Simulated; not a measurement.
## Ca$_{2}$Nb$_{2}$O$_{6}$F: field-gradient calculation (part 1 of 2)

- system: Ca$_{2}$Nb$_{2}$O$_{6}$F (22 atoms in the cell)
- method: DFT, PBE, plane-wave PAW, default files, scalar-relativistic, no spin polarisation

The structure derives from an entry of the Crystallography Open Database. Figures and captions count atoms from 1; the log counts them from 0 in places.

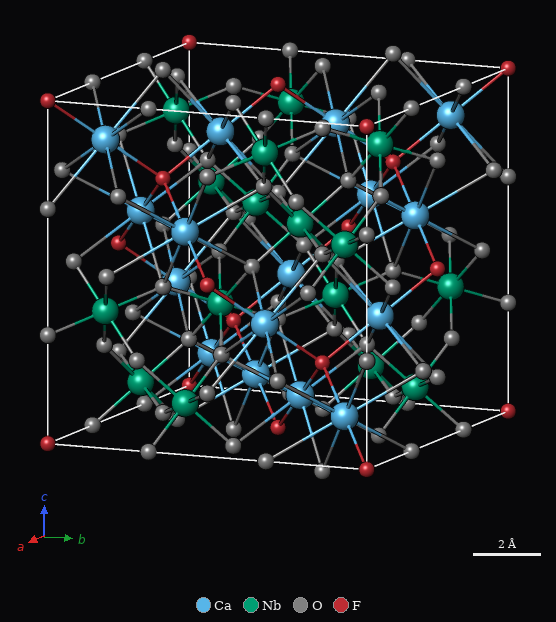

Figure 1. The structure as given in the input (ball-and-stick view of the cell 4 times as large as that of the calculation, set on its symmetry axes, seen slightly off an axis; bonded neighbours outside the cell are drawn too).

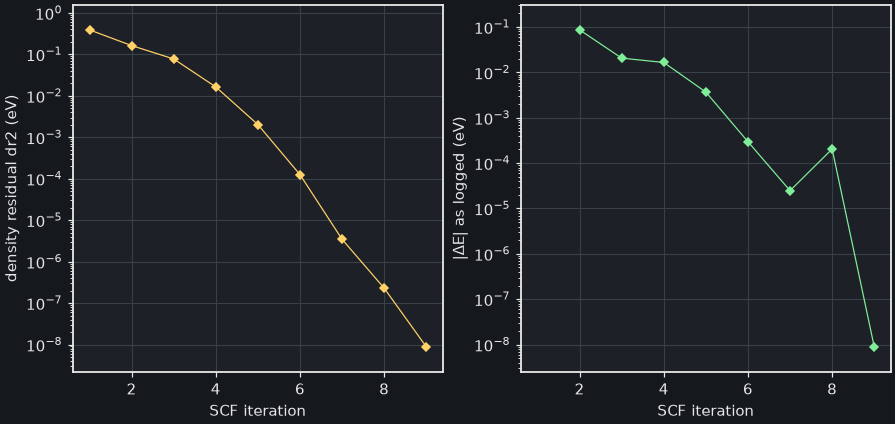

Figure 2. Convergence of the self-consistent field: density residual dr2 and size of the energy change against the SCF iteration. The residual falls at every step.

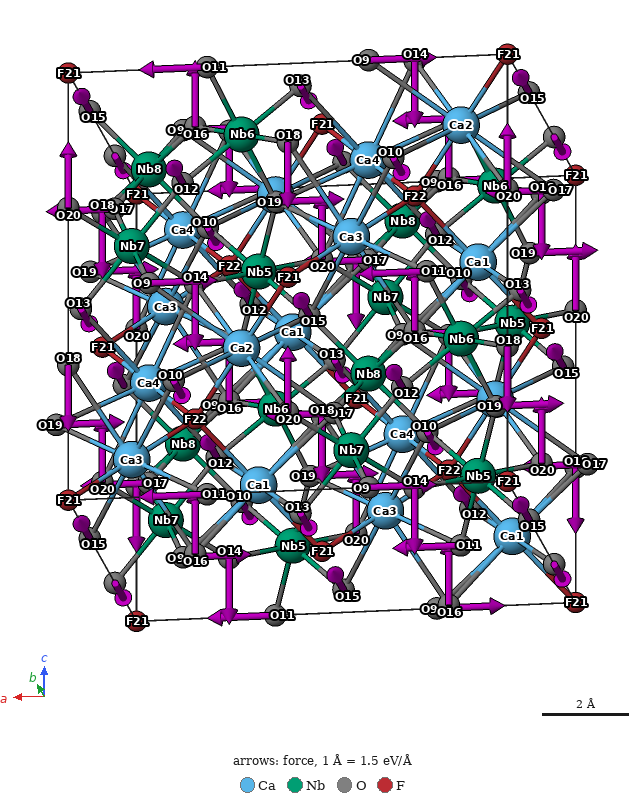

Figure 3. Forces on the atoms as pink arrows (ball-and-stick view of the cell 4 times as large as that of the calculation, set on its symmetry axes, seen at an oblique angle; bonded neighbours outside the cell are drawn too; atoms are numbered from 1 in the order of the input). The largest act on all 12 O atoms (2.46 eV/Å). The geometry is not a stationary point of this energy.

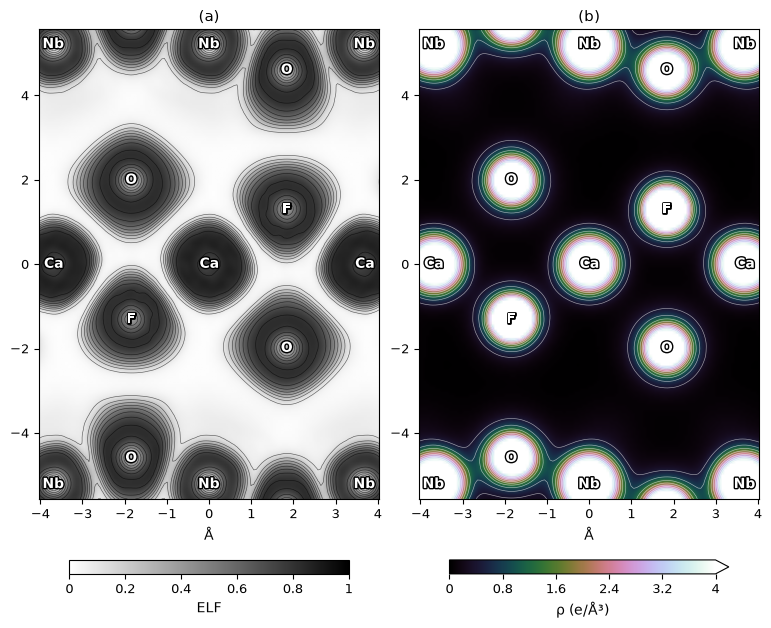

Figure 4. (a) electron localisation function; (b) valence electron density on the (101̄) plane of the calculation cell. Nb–O (1.94 Å): ρ is about 0.97 e/Å³ halfway; the ELF peaks at about 0.85 in the valence shell of O, 0.6 Å from its nucleus, and drops to about 0.20 between the two atoms (a polar contact without a shared pair, in a metal). Ca–F (2.26 Å): ρ at the midpoint is about 0.29 e/Å³; the ELF peaks at about 0.80 in the valence shell of F, 0.6 Å from its nucleus, and drops to about 0.05 between the two atoms; a polar contact without a shared pair, in a metal. Ca–O (2.71 Å): ρ is about 0.12 e/Å³ halfway; the ELF is about 0.05 at the midpoint; no shared pair; the contact is polar. Away from the nuclei the density in this plane falls to 0.01 e/Å³ at its lowest. The strong features right at Ca and Nb lie inside the PAW spheres (semicore, d or f shells) and say nothing about bonding. The fields are those of the smooth PAW valence density.

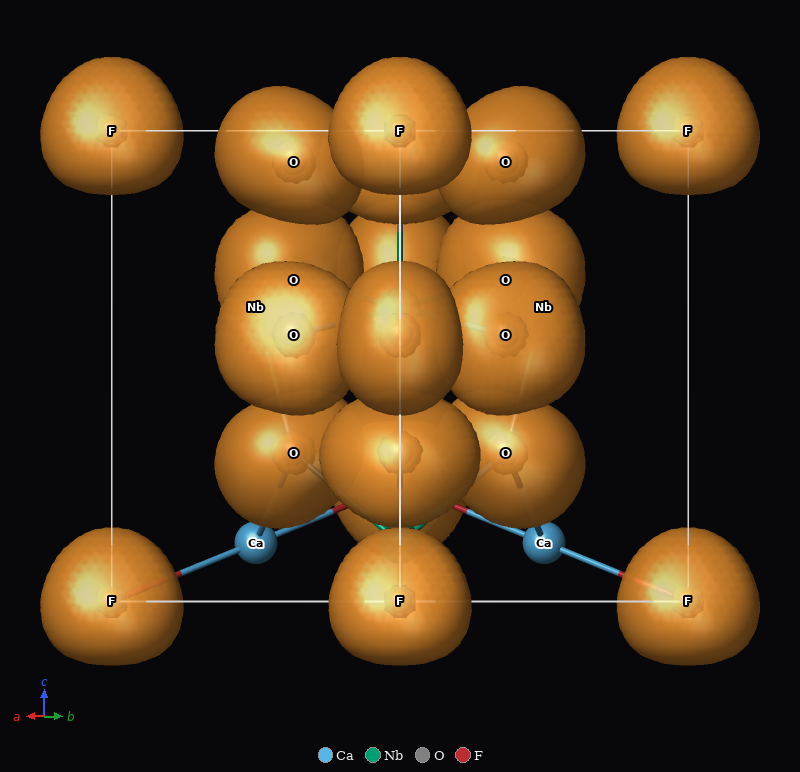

Figure 5. Isosurface of the ELF at 0.6 (orange), seen along [110]. Only the valence region is drawn (cores and ρ < 0.01 e/Å³ removed). Sticks mark near contacts. The outline is the calculation cell. Along the contacts the grid gives the following. Nb–O (1.94 Å): the ELF peaks at about 0.80 in the valence shell of O, 0.6 Å from its nucleus, and drops to about 0.25 between the two atoms (a polar contact without a shared pair, in a metal). Ca–F (2.26 Å): the ELF peaks at about 0.80 in the valence shell of F, 0.6 Å from its nucleus, and drops to about 0.05 between the two atoms; no shared pair; the contact is polar.

The input that produced these results follows, with the program's output.

## Input file
```yaml
crystal:
  lattice:
    - [0.0, 5.215, 5.215]
    - [5.215, 0.0, 5.215]
    - [5.215, 5.215, 0.0]
  atoms:
    - { symbol: Ca, position: [0.125, 0.125, 0.125] }
    - { symbol: Ca, position: [0.625, 0.125, 0.125] }
    - { symbol: Ca, position: [0.125, 0.125, 0.625] }
    - { symbol: Ca, position: [0.125, 0.625, 0.125] }
    - { symbol: Nb, position: [0.625, 0.625, 0.625] }
    - { symbol: Nb, position: [0.125, 0.625, 0.625] }
    - { symbol: Nb, position: [0.625, 0.625, 0.125] }
    - { symbol: Nb, position: [0.625, 0.125, 0.625] }
    - { symbol: O, position: [0.684, 0.316, 0.316] }
    - { symbol: O, position: [0.566, 0.934, 0.566] }
    - { symbol: O, position: [0.316, 0.684, 0.684] }
    - { symbol: O, position: [0.934, 0.566, 0.934] }
    - { symbol: O, position: [0.316, 0.684, 0.316] }
    - { symbol: O, position: [0.566, 0.566, 0.934] }
    - { symbol: O, position: [0.684, 0.316, 0.684] }
    - { symbol: O, position: [0.934, 0.934, 0.566] }
    - { symbol: O, position: [0.566, 0.934, 0.934] }
    - { symbol: O, position: [0.316, 0.316, 0.684] }
    - { symbol: O, position: [0.934, 0.566, 0.566] }
    - { symbol: O, position: [0.684, 0.684, 0.316] }
    - { symbol: F, position: [0.0, 0.0, 0.0] }
    - { symbol: F, position: [0.25, 0.25, 0.25] }
kpoints:
  mp_grid: { grid: [5, 5, 5] }
scf:
  occupations: { method: fermi_dirac, width: 0.05 }
hamiltonian:
  xc: pbe
  pseudopotentials: { kind: paw }
output:
  forces: true
  stress: true
  populations: true
  efg:
    quadrupole_moments_barn: { Ca: -0.0408, Nb: -0.32, O: -0.02558 }
    contact_densities: true
  write_density: true
  write_potential: true
  elf: true
  volumetric_format: npy
```

Launched with:
```bash
dft run input.yaml --threads 2 --pin off --max-ram 5120MiB --backend cpu --events-out ev --progress --plain --runs-dir out
```

## The program's output
```
Nb: output.efg is read without spin–orbit coupling, which moves field gradients at and beside such atoms by some per cent and up to a factor of two; PAW files take it under magnetization.noncollinear and magnetization.spin_orbit
Engine: dft, aarch64-unknown-linux-gnu
Pseudopotentials: kind: paw
Pseudopotential: Ca, paw, valence charge 10, recommended cutoff 420 eV (normal), Ca.paw
Pseudopotential: Nb, paw, valence charge 13, recommended cutoff 420 eV (normal), Nb.paw
Pseudopotential: O, paw, valence charge 6, recommended cutoff 420 eV (normal), O.paw
Pseudopotential: F, paw, valence charge 7, recommended cutoff 420 eV (normal), F.paw
Functional definition: PBE
  parameter kappa = 0.804
  parameter beta = 0.06672455060314922
  exchange = pbe_x(kappa = kappa, mu = beta*pi^2/3)
  correlation = pbe_c(beta = beta)
Crystal: 22 atoms, lattice volume = 283.657 Å³
Basis set: ecut = 420 eV, 5577 PW (Γ), exchange–correlation on 100×100×100 points (8 copies of the dense FFT grid, shifted against one another)
Bands: 111, of which v1, the nominal top of the filled ones, is band 89 counted from 1 (88 counted from 0)
Symmetry: 48 space group operations
Space group: Fd-3m (ITA 227), of the structure as read, at distance tolerance 6.6e-5 Å
k-points: 10 of 125
Non-local potential: Ca, projectors of the file, l = 0: 3, l = 1: 2, l = 2: 2
Non-local potential: Nb, projectors of the file, l = 0: 3, l = 1: 2, l = 2: 2, l = 3: 1
Non-local potential: O, projectors of the file, l = 0: 2, l = 1: 2, l = 2: 1
Non-local potential: F, projectors of the file, l = 0: 2, l = 1: 2, l = 2: 1
PAW form: soft (Blöchl's): semilocal exchange-correlation on the pseudo side does not see the compensation charge
PAW one-centre angular grid: Ca, 110 points (default); XC on 64 Gauss nodes
PAW one-centre angular grid: Nb, 590 points (default); XC on 64 Gauss nodes
PAW one-centre angular grid: O, 110 points (default); XC on 64 Gauss nodes
PAW one-centre angular grid: F, 110 points (default); XC on 64 Gauss nodes
Initial density: superposition of atomic densities (neutral atoms: chi_scale 0, normalization atom), corrected by the library's trained network
Initial wavefunctions: pseudopotential atomic-orbital guess
Functional: x = pbe(κ = 0.804, μ = 0.2195149727645171), c = pbe(β = 0.06672455060314922)
SCF iter   1: F=—  HF=-33929.234677 eV  |F-HF|=—  |Δ(HF+E_count)|=         —  Δρ=8.90e-3  dr2=3.90e-1  ethr=1.77e-3  ⟨swp⟩=8.5  Hψ=5220  notcnv=0  defer=20
preconditioner: auto → LDOS  [metal: Δε(μ)=0.010 eV  Ē_g=13.612 eV  σ=0.050 eV  W_gap=0.05  n_scr=64 (ndim 8)  ℏωp=25.5 eV  f_vac=0.047  D(μ)=19.17/eV (n_scr^D=180)  β→1.0]
SCF iter   2: F=—  HF=-33929.147809 eV  |F-HF|=—  |Δ(HF+E_count)|=   8.69e-2  Δρ=7.18e-3  dr2=1.63e-1  ethr=2.19e-4  ⟨swp⟩=3.5  Hψ=2224  notcnv=0  defer=57
SCF iter   3: F=—  HF=-33929.127144 eV  |F-HF|=—  |Δ(HF+E_count)|=   2.07e-2  Δρ=4.96e-3  dr2=7.76e-2  ethr=9.15e-5  ⟨swp⟩=2.1  Hψ=1974  notcnv=0  defer=55
SCF iter   4: F=—  HF=-33929.110550 eV  |F-HF|=—  |Δ(HF+E_count)|=   1.66e-2  Δρ=2.39e-3  dr2=1.64e-2  ethr=4.36e-5  ⟨swp⟩=2.8  Hψ=1952  notcnv=0  defer=51
SCF iter   5: F=—  HF=-33929.106861 eV  |F-HF|=—  |Δ(HF+E_count)|=   3.69e-3  Δρ=7.58e-4  dr2=2.03e-3  ethr=9.21e-6  ⟨swp⟩=2.1  Hψ=1853  notcnv=0  defer=47
SCF iter   6: F=—  HF=-33929.106564 eV  |F-HF|=—  |Δ(HF+E_count)|=   2.97e-4  Δρ=1.92e-4  dr2=1.26e-4  ethr=1.14e-6  ⟨swp⟩=2.0  Hψ=1445  notcnv=0  defer=47
SCF iter   7: F=—  HF=-33929.106539 eV  |F-HF|=—  |Δ(HF+E_count)|=   2.48e-5  Δρ=3.22e-5  dr2=3.47e-6  ethr=7.09e-8  ⟨swp⟩=2.0  Hψ=1866  notcnv=0  defer=47
SCF iter   8: F=—  HF=-33929.106334 eV  |F-HF|=—  |Δ(HF+E_count)|=   2.05e-4  Δρ=7.07e-6  dr2=2.30e-7  ethr=1.95e-9  ⟨swp⟩=2.0  Hψ=1575  notcnv=0  defer=47
SCF iter   9: F=-33929.106334 eV  HF=-33929.106334 eV  |F-HF|=3.50e-9  |Δ(HF+E_count)|=   8.96e-9  Δρ=1.48e-6  dr2=8.89e-9  ethr=5.62e-11  ⟨swp⟩=16.6  Hψ=8061  notcnv=0
SCF 1 converged in 9 iterations: F = -33929.106334 eV  dr2 = 8.89e-9
  greatest PAW one-centre occupation: 0.999 electrons in one spin orbital (limit 2), on the Nb atom at site 5 (counted from 0), in its partial waves of l = 0
SCF converged after 9 iterations
Free energy (F): -33929.106334 eV
Harris-Foulkes:  -33929.106334 eV  (|F-HF|=3.50e-9)
Internal energy: -33928.943022 eV  (E = F + TS)
E sigma→0 (E₀):  -33929.024678 eV
Entropy (-TS):   -0.163312 eV (-7.423 meV/atom)
Fermi energy:    12.658723 eV
--- Per-component energies (eV) ---
  E_band       = -1137.918963
  E_kinetic    = 5248.582915
  E_local      = -12390.366723  (includes V_loc(G=0)·N_el)
  E_nonlocal   = 1439.151515
  E_hartree    = 4352.105854
  E_xc         = -2312.390966
  E_vxc        = -2892.000509  (∫ρ·V_xc dr)
  E_paw        = -18023.576464  (= ΣΔE_a)
  E_vpaw       = -1247.526669  (= ΣTr[D̂ρ^β])
  E_aug_tail   = 0.033573  (compensation charges beyond the density's cutoff)
  E_ewald      = -12242.482726
  E_smearing   = -0.163312  (= −TS)
  E_closure    = 0.000000  (closes the sum)
  Σ components = -33929.106334   (vs F -33929.106334, Δ=0.00e0)
--- Forces (eV/Å), atoms counted from 1 ---
  atom   1  Ca    -0.00000000    -0.00000000    -0.00000000
  atom   2  Ca     0.00000000    -0.00000000    -0.00000000
  atom   3  Ca    -0.00000000    -0.00000000    -0.00000000
  atom   4  Ca     0.00000000    -0.00000000     0.00000000
  atom   5  Nb     0.00000000    -0.00000000     0.00000000
  atom   6  Nb     0.00000000    -0.00000000     0.00000000
  atom   7  Nb     0.00000000    -0.00000000     0.00000000
  atom   8  Nb     0.00000000    -0.00000000    -0.00000000
  atom   9  O     -2.45667113     0.00000000    -0.00000000
  atom  10  O     -0.00000000    -2.45667113    -0.00000000
  atom  11  O      2.45667113    -0.00000000    -0.00000000
  atom  12  O      0.00000000     2.45667113    -0.00000000
  atom  13  O     -0.00000000    -2.45667113     0.00000000
  atom  14  O     -0.00000000     0.00000000    -2.45667113
  atom  15  O      0.00000000     2.45667113     0.00000000
  atom  16  O     -0.00000000    -0.00000000     2.45667113
  atom  17  O      2.45667113    -0.00000000     0.00000000
  atom  18  O     -0.00000000     0.00000000    -2.45667113
  atom  19  O     -2.45667113     0.00000000     0.00000000
  atom  20  O      0.00000000    -0.00000000     2.45667113
  atom  21  F      0.00000000     0.00000000     0.00000000
  atom  22  F      0.00000000     0.00000000     0.00000000
  max |Σ_I F_I| component: 8.88e-16 eV/Å
--- Stress (GPa, compression-positive) ---
       15.042649       0.000000       0.000000
       -0.000000      15.042649       0.000000
       -0.000000       0.000000      15.042649
  P = ⅓ Tr σ = 15.0426 GPa (150.426 kbar)
```

The run behind this (22 atoms in its input) took 46 s of wall time on 2 threads of Arm Neoverse N1, with a peak memory of 0.84 GiB. The host was shared, so the time is rough. The program was a development build.
